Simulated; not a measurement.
# Polarisability and absorbance of two-dimensional MgCl2 (model structure), part 2 of 2

Aim: how much light one layer of MgCl2 (model structure) absorbs, and at which energies. The cell was made here by substitution or stacking, whether or not such a phase is known.

DFT, PBE, plane-wave PAW, default files, scalar-relativistic, independent-particle optical response without local fields.

So far: Set-up; Relaxation.

### 3. Ground state and bands

The self-consistent density comes first; it also tells whether there is a gap, which decides the occupations and the need for a Drude term.

This step: DFT, PBE, plane-wave PAW, default files, scalar-relativistic, ground state.

The cell differs from the one that the last finished run ended in (c 29.505 → 17.700 Å).

Input file input.yaml:

```yaml
crystal:
  lattice:
    - [3.8987323483, 0.0, 0.0]
    - [0.0, 3.8987323483, 0.0]
    - [0.0, 0.0, 17.7]
  atoms:
    - { symbol: Cl, position: [0.5, 0.0, 0.4238429944] }
    - { symbol: Cl, position: [0.0, 0.5, 0.5761570056] }
    - { symbol: Mg, position: [0.0, 0.0, 0.5] }
kpoints:
  mp_grid: { grid: [7, 7, 1] }
  band_path:
    path: [[0.5, 0.5, 0.0], [0.0, 0.0, 0.0], [0.0, 0.5, 0.0], [0.5, 0.5, 0.0]]
    npoints: 20
scf:
  occupations: { method: fermi_dirac, width: 0.05 }
  n_extra_bands: 7
hamiltonian:
  xc: pbe
  pseudopotentials: { kind: paw }
output:
  forces: true
  stress: true
  populations: true
  write_bands: true
  write_density: true
  write_potential: true
  elf: true
  volumetric_format: npy
```

Started as:

```sh
$ dft run input.yaml --threads 4 --pin off --max-ram 8192MiB --backend cpu --events-out ev --progress --plain --runs-dir out
```

Numbers of over 12 decimals in the logs are rounded to 6 here.

The program printed:

```text
[...]
Crystal: 3 atoms, lattice volume = 269.042 Å³
Basis set: ecut = 420 eV, 5291 PW (Γ), exchange–correlation on 54×54×240 points (8 copies of the dense FFT grid, shifted against one another)
Bands: 19, of which v1, the nominal top of the filled ones, is band 12 counted from 1 (11 counted from 0)
Symmetry: 8 space group operations
[...]
k-points: 10 of 49
[...]
SCF iter   1: F=—  HF=-4088.158098 eV  |F-HF|=—  |Δ(HF+E_count)|=         —  Δρ=3.58e-4  dr2=1.78e-3  ethr=1.77e-3  ⟨swp⟩=9.4  Hψ=1271  notcnv=0  defer=1
[...]
SCF iter   7: F=-4088.160751 eV  HF=-4088.160751 eV  |F-HF|=6.96e-10  |Δ(HF+E_count)|=   2.31e-8  Δρ=7.12e-7  dr2=1.32e-9  ethr=4.17e-10  ⟨swp⟩=17.6  Hψ=1522  notcnv=0
SCF 1 converged in 7 iterations: F = -4088.160751 eV  dr2 = 1.32e-9
[...]
NSCF: frozen V_eff on 61 k-points
WARN: The output density's exchange-correlation potential varies sharply where the density is thin. Do not read a vacuum level from v_tot or v_xc, or from such a field of the output density. On a cell that repeats whose density bears no net charge and no dipole along the vacuum's axis use v_es (v_loc + v_h of the components); under efield.dipole_correction with no amplitude use v_es + v_field, which holds any externa [...]
SCF converged after 7 iterations
Free energy (F): -4088.160751 eV
[...]
Internal energy: -4088.160751 eV  (E = F + TS)
E sigma→0 (E₀):  -4088.160751 eV
Fermi energy:    -2.799970 eV
[...]
--- Forces (eV/Å), atoms counted from 1 ---
  atom   1  Cl     0.00000000     0.00000000    -0.00690135
  atom   2  Cl     0.00000000     0.00000000     0.00690135
  atom   3  Mg    -0.00000000    -0.00000000     0.00000000
  max |Σ_I F_I| component: 1.28e-16 eV/Å
--- Stress (GPa, compression-positive) ---
        0.018401       0.000000       0.000000
        0.000000       0.018401       0.000000
        0.000000       0.000000       0.011087
  P = ⅓ Tr σ = 0.0160 GPa (0.160 kbar)
--- Band table (eV; the first three rows and the last of 10) ---
  k-point 0: bands = [... 8 lower, -6.7440, -6.1841, -5.5935, -5.5935, -0.2047, 0.9781, 2.3119, 2.3644, ... 3 higher]
  k-point 1: bands = [... 8 lower, -6.7168, -6.1872, -5.7393, -5.5758, 0.1654, 1.3024, 2.4662, 2.5540, ... 3 higher]
  k-point 2: bands = [... 8 lower, -6.6539, -6.3399, -5.9044, -5.5361, 0.8815, 2.0462, 2.8633, 3.0700, ... 3 higher]
  k-point 9: bands = [... 8 lower, -6.7975, -6.4430, -6.4178, -5.9565, 1.6431, 1.6910, 2.8553, 4.0741, ... 3 higher]
--- Löwdin populations: 3 sites ---
  site symbol       q [e]
     0     Cl      7.6916
     1     Cl      7.6916
     2     Mg      8.4770
  spilling = 0.005825 (of n_electrons = 24.000000)
```

Elapsed: 2.9 s, on 4 threads of Intel Xeon 6975P-C (Granite Rapids), shared host; peak memory 0.58 GiB; 10 s of CPU time.

In the SCF lines HF is the Harris–Foulkes energy and dr2 the Hartree energy of the density residual, in eV; the loop may stop once dr2 is under the threshold and the program's other checks hold. Hψ counts applications of the Hamiltonian.

Numbers from this step:

* free energy: -4088.1608 eV
* Fermi energy: -2.800 eV
* gap by band count: 5.299 eV
* electrons: 24
* symmetry operations: 8
* gap on the k-mesh: 5.299 eV
* gap on the path: 5.295 eV
* least direct gap on the path: 5.389 eV

There is a gap, 5.29 eV on the path, so no carriers' term is needed. The cell is left with forces up to 0.01 eV/Å after its relaxation.

The electronic bands at the labelled points (eV, zero at the Fermi level; v1 is the highest filled band, c1 the lowest empty one):

```tsv
point	v4	v3	v2	v1	c1	c2	c3	c4
M	-3.99	-3.64	-3.64	-3.20	4.34	4.34	5.63	6.86
Γ	-3.94	-3.38	-2.79	-2.79	2.60	3.78	5.11	5.16
X	-3.79	-3.56	-3.23	-2.70	4.25	5.61	6.24	6.57
M	-3.99	-3.64	-3.64	-3.20	4.34	4.34	5.63	6.86
```

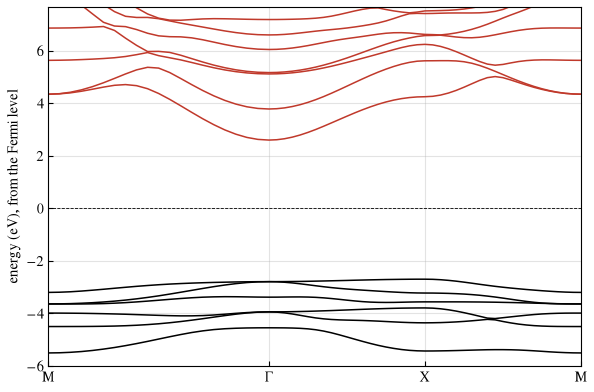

Electronic bands along the path; lines of filled and empty bands in two colours.

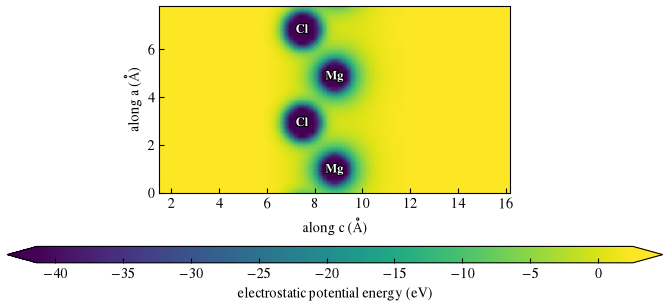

Electrostatic potential energy in the ca plane at fractional y = 0.000, with atoms of Cl and Mg within 0.2 Å of it. With pseudopotentials it is smooth inside the atoms' cores, unlike the true potential. The map starts off the cell's origin, so that atoms lie inside it. The far vacuum is left out of the map.

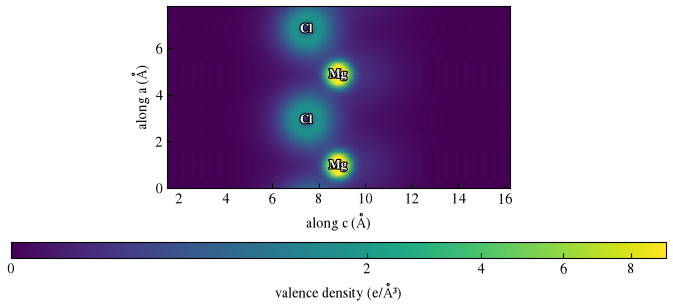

Valence density in the ca plane at fractional y = 0.000, with atoms of Cl and Mg within 0.2 Å of it. It is the smooth field of the valence electrons, not physical close to the nuclei. The map starts off the cell's origin, so that atoms lie inside it. The colour scale is stretched toward low values. The far vacuum is left out of the map.

### 4. Spectrum

The spectrum is a sum over vertical transitions between filled and empty bands at the fixed density, so many empty bands are needed.

This step: DFT, PBE, plane-wave PAW, default files, scalar-relativistic, independent-particle optical response without local fields.

input.yaml, the sections that differ from step 3:

```yaml
kpoints:
  mp_grid: { grid: [7, 7, 1] }
scf:
  occupations: { method: fixed }
output:
  optics:
    e_range: [0, 10]
    de: 0.05
    sigma: 0.15
    nscf_kmesh: { grid: [12, 12, 1] }
    bands: { spectra_wanted_up_to: 10 }
# crystal, hamiltonian: as in step 3
```

The program printed:

```text
[...]
Crystal: 3 atoms, lattice volume = 269.042 Å³
Basis set: ecut = 420 eV, 5291 PW (Γ)
Bands: 16, of which v1, the nominal top of the filled ones, is band 12 counted from 1 (11 counted from 0)
Symmetry: 8 space group operations
[...]
k-points: 10 of 49
[...]
SCF iter   1: F=—  HF=-4088.159068 eV  |F-HF|=—  |Δ(HF+E_count)|=         —  Δρ=3.46e-4  dr2=1.63e-3  ethr=1.77e-3  ⟨swp⟩=5.7  Hψ=833  notcnv=0  defer=19
[...]
SCF iter   9: F=-4088.160739 eV  HF=-4088.160739 eV  |F-HF|=5.46e-12  |Δ(HF+E_count)|=  2.73e-11  Δρ=3.79e-8  dr2=7.47e-12  ethr=1.00e-12  ⟨swp⟩=9.2  Hψ=934  notcnv=0
SCF 1 converged in 9 iterations: F = -4088.160739 eV  dr2 = 7.47e-12
[...]
output.optics: what the bands over the 31 summed would add to eps1, eps2 and the energy-loss function is held between a lower and an upper bound (10 Lanczos steps). eps1, eps2 and their loss function (loss_summed_bands) are given on every row as the summed bands alone make them. Along an axis, on a row where the two bounds hold the loss function to about 1 % of the greater of itself and 0.5 % of |1/eps|, its cell (loss_completed) is given, with the completed eps1 and eps2 that it is formed of (a cell that is left empty reads nan in the table and null in the record). The two bounds hold it so along every axis on all 201 rows up to 10.000 eV. [rest of the remark cut]
SCF converged after 9 iterations
Free energy (F): -4088.160739 eV
[...]
Internal energy: -4088.160739 eV  (E = F + TS)
E sigma→0 (E₀):  -4088.160739 eV
Fermi energy:    -5.504158 eV
[...]
--- Band table (eV; the first three rows and the last of 10) ---
  k-point 0: bands = [... 8 lower, -6.7440, -6.1841, -5.5935, -5.5935, -0.2047, 0.9781, 2.3129, 2.3581]
  k-point 1: bands = [... 8 lower, -6.7168, -6.1873, -5.7393, -5.5758, 0.1654, 1.3024, 2.4671, 2.5481]
  k-point 2: bands = [... 8 lower, -6.6540, -6.3399, -5.9044, -5.5361, 0.8815, 2.0463, 2.8639, 3.0663]
  k-point 9: bands = [... 8 lower, -6.7975, -6.4431, -6.4178, -5.9566, 1.6431, 1.6910, 2.8553, 4.0740]
```

Elapsed: 9 s, on 4 threads; peak memory 0.82 GiB; 33 s of CPU time.

Read-outs, printed or worked out from the files:

| Quantity | Value |
| --- | --- |
| static polarisability along x | 0.7769 Å |
| onset (0.5 % absorbance, or the direct gap if higher) | 5.389 eV |
| strongest absorbance peak | 9.208 eV |
| peak absorbance | 11.23 % |
| least direct gap on the mesh | 5.389 eV |
| bands summed | 31 |
| spectra valid up to | 13.97 eV |
| program's estimate of the k-sum error in Im epsilon | 1 % |
| electrons in the f-sum | 10.46 |

The absorbance of the free sheet, E ∥ x or y has structure finer than the step of the table below, so its rows give means over 1 eV, whole bins alone (the curve runs from 0 to 10 eV). Peaks (eV: height): 8.1: 9.37, 9.2: 11.2.

The absorbance of the free sheet, E ∥ x or y by photon energy; means over each step:

```tsv
photon energy (eV)	absorbance of the free sheet, E ∥ x or y (%)
4	0
5	0.127
6	0.941
7	2.73
8	8.16
9	8.47
```

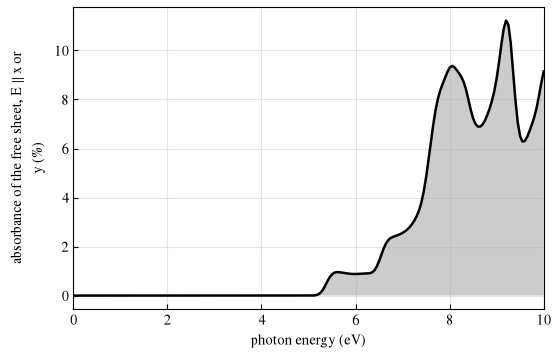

Absorbance of the free sheet, E ∥ x or y against photon energy.

The Im polarisability per area, E ∥ x or y has structure finer than the step of the table below, so its rows give means over 1 eV, whole bins alone (the curve runs from 0 to 10 eV). Peaks (eV: height): 8.1: 2.02, 9.2: 2.17.

Table of Im polarisability per area, E ∥ x or y by photon energy; means over each step:

```tsv
photon energy (eV)	Im polarisability per area, E ∥ x or y (Å)
4	0
5	0.0370
6	0.249
7	0.628
8	1.75
9	1.62
```

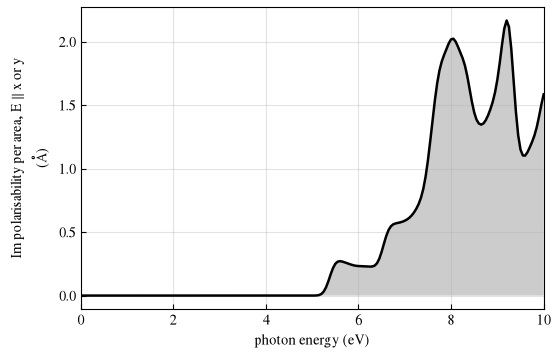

Im polarisability per area, E ∥ x or y, plotted against photon energy.

Re polarisability per area, E ∥ x or y against photon energy:

```tsv
photon energy (eV)	Re polarisability per area, E ∥ x or y (Å)
0	0.777
1	0.786
2	0.814
3	0.867
4	0.962
5	1.17
6	1.32
7	1.64
8	1.30
9	1.02
10	0.765
```

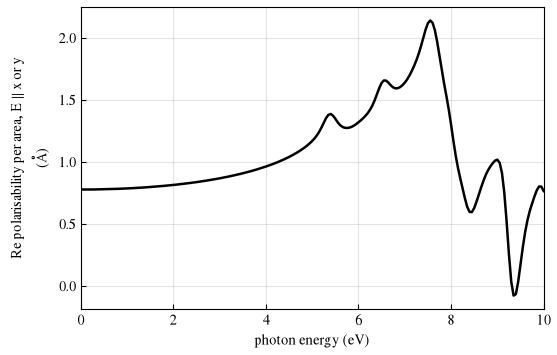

Re polarisability per area, E ∥ x or y against photon energy.

### 5. Static response with local fields

Perturbation theory gives the static response with local fields and the functional's kernel, and it needs no empty bands.

This step: DFT, PBE, plane-wave PAW, default files, scalar-relativistic, static field response by perturbation theory with local fields.

input.yaml, the sections that differ from step 4:

```yaml
crystal:
  lattice:
    - [3.8987323483, 0.0, 0.0]
    - [0.0, 3.8987323483, 0.0]
    - [0.0, 0.0, 17.7]
  atoms:
    - { symbol: Cl, position: [0.5, 0.0, 0.4238429944] }
    - { symbol: Cl, position: [0.0, 0.5, 0.5761570056] }
    - { symbol: Mg, position: [0.0, 0.0, 0.5] }
  periodic: [true, true, false]
dielectric: {}
# kpoints, scf, hamiltonian: as in step 4
# output: removed
```

The program printed:

```text
[...]
Warning: crystal.symmetry: narrowed to the stabiliser of the run's FFT grids — unitary ops 8 → 4. A dielectric: run reduces its k-points by its symmetry operations and, unless it solves one direction alone, fills in the field directions that it does not solve by them, which is exact only for operations that map its FFT grids onto themselves: under any other, a row that it fills in would bear another direction's share of the grids' error, or an atom's Born charges a like atom's. Excluded: 4 operations. The run can therefore solve more perturbations, solve them on more k-points, or both, and cost more. [rest of the remark cut]
[...]
Crystal: 3 atoms, lattice volume = 443.720 Å³
Basis set: ecut = 420 eV, 8745 PW (Γ), exchange–correlation on 54×54×400 points (8 copies of the dense FFT grid, shifted against one another)
Bands: 16, of which v1, the nominal top of the filled ones, is band 12 counted from 1 (11 counted from 0)
Symmetry: 8 space group operations
k-points: 25 of 49 (irreducible under 1 space group operation, time reversal used)
[...]
SCF iter   1: F=—  HF=-4088.158821 eV  |F-HF|=—  |Δ(HF+E_count)|=         —  Δρ=2.75e-4  dr2=1.63e-3  ethr=1.77e-3  ⟨swp⟩=6.9  Hψ=2350  notcnv=0  defer=44
[...]
SCF iter   9: F=-4088.160750 eV  HF=-4088.160750 eV  |F-HF|=4.55e-13  |Δ(HF+E_count)|=  3.14e-11  Δρ=4.66e-8  dr2=9.00e-12  ethr=1.00e-12  ⟨swp⟩=2.0  Hψ=818  notcnv=0
SCF 1 converged in 9 iterations: F = -4088.160750 eV  dr2 = 9.00e-12
[...]
DFPT response loops at Γ: preconditioner auto → none (the input reference at scf.mixing.eps_inf says where Resta's filter doesn't serve); β = 0.50; Broyden in place of MSR1
SCF converged after 9 iterations
Free energy (F): -4088.160750 eV
[...]
Internal energy: -4088.160750 eV  (E = F + TS)
E sigma→0 (E₀):  -4088.160750 eV
Fermi energy:    -8.051685 eV
[...]
--- Band table (eV; the first three rows and the last of 25) ---
  k-point 0: bands = [... 8 lower, -9.2915, -8.7316, -8.1410, -8.1410, -2.7521, -1.5697 (-1.5697°), -0.2988, -0.1087]
  k-point 1: bands = [... 8 lower, -9.2643, -8.7348, -8.2868, -8.1234, -2.3820, -1.2455 (-1.2455°), -0.1347, 0.0779]
  k-point 2: bands = [... 8 lower, -9.2015, -8.8874, -8.4519, -8.0836, -1.6659, -0.5018 (-0.5018°), 0.2956, 0.5685]
  k-point 24: bands = [... 8 lower, -9.3721, -8.9235, -8.6101, -8.1882, -0.7323, 0.1640 (0.1640°), 0.3970, 1.0691]
  ° read free of the cell's end (the report's vacuum.weakly_bound_levels)
--- Dielectric response (ions clamped): 3 representative field directions + reference, on 25 of 49 k-points (Σ response iterations 24) ---
  ε∞ (high-frequency dielectric tensor):
        1.279450    -0.000000     0.000000
       -0.000000     1.279450    -0.000000
        0.000000    -0.000000     1.113720
  α∞ (the layer's polarisability for a field applied outside it; Å, Gaussian; ε∞ is over the cell's 29.192 Å):
        0.649168    -0.000000     0.000000
       -0.000000     0.649168    -0.000000
        0.000000    -0.000000     0.264173
  Born effective charges Z* (e; rows j = field, columns β = displacement):
    site 0:
        -1.38151   -0.00000   -0.00000
         0.00000   -0.63104    0.00000
        -0.00000   -0.00000   -0.31545
    site 1:
        -0.63104   -0.00000   -0.00000
         0.00000   -1.38151    0.00000
        -0.00000   -0.00000   -0.31545
    site 2:
         2.01255    0.00000    0.00000
        -0.00000    2.01255   -0.00000
         0.00000    0.00000    0.63090
  Z* charge neutrality: 5.702e-6 e pre-enforcement
  k-mesh period / interband length: 27.3 Å / 1.20 Å = 22.81 at k = (0.0000, 0.0000, 0.0000), direct gap 5.389 eV — 14 or more, which is no proof of convergence; an axis of the mesh has one division: compare the results on two meshes, or along an axis of vacuum in a longer cell
```

The job ended after 17 s (4 threads; peak memory 1.1 GiB).

Read-outs, printed or worked out from the files:

| Item | Value |
| --- | --- |
| static polarisability along x | 0.6492 Å |

Polarisability per area with local fields (Å):

```
0.6492 0.0000 0.0000
0.0000 0.6492 0.0000
0.0000 0.0000 0.2642
```

Diagonal elements. Born, by row:

```tsv
atom	Z*xx (e)	Z*yy (e)	Z*zz (e)
Cl1	-1.382	-0.631	-0.315
Cl2	-0.631	-1.382	-0.315
Mg3	2.013	2.013	0.631
```

The principal values of the polarisability per area with local fields are 0.2642, 0.6492 and 0.6492 Å.

### 6. Summary of results

| Item | Value |
| --- | --- |
| gap on the path | 5.29 eV |
| least direct gap on the path | 5.39 eV |
| static polarisability along x | 0.777 Å |
| onset (0.5 % absorbance, or the direct gap if higher) | 5.39 eV |
| strongest absorbance peak | 9.21 eV |
| peak absorbance | 11.2 % |
| static polarisability along x (static response with local fields) | 0.649 Å |

What this shows: At this level (PBE, independent particles) the MgCl2 sheet has a static in-plane polarisability of 0.78 Å (0.65 Å with local fields) and absorbs 0.0 % of green light at normal incidence. The gap is indirect (5.29 eV), so absorption without phonons can begin only at the direct gap of 5.39 eV. In the base run the highest peak of the absorbance is 11.2 % of normally incident light, at 9.21 eV (E ∥ x, up to 10 eV). With local fields and the functional's kernel the static response is 0.649 against 0.777 for independent particles (-16 %). In the base spectrum excitons and phonon-assisted transitions are missing, and so are local fields; PBE gaps are as a rule too small, which pulls the onset down and the polarisability up. In the base run ε includes the program's bounded estimate of what the bands above those summed add. In the base run the cell is 17.7 Å high, and the in-plane polarisability is (ε − 1) times that height over 4π; a run in another cell uses its own height.

[Logs are printed without paths, hosts, clocks, repeated set-up lines and the standing remarks that a program may print on its own settings, such as how far it seeks lower states.]

[Hosts, paths, dates, database ids (printed as entryN), source tags and the programs' standing remarks are cut or masked in the printed files.]
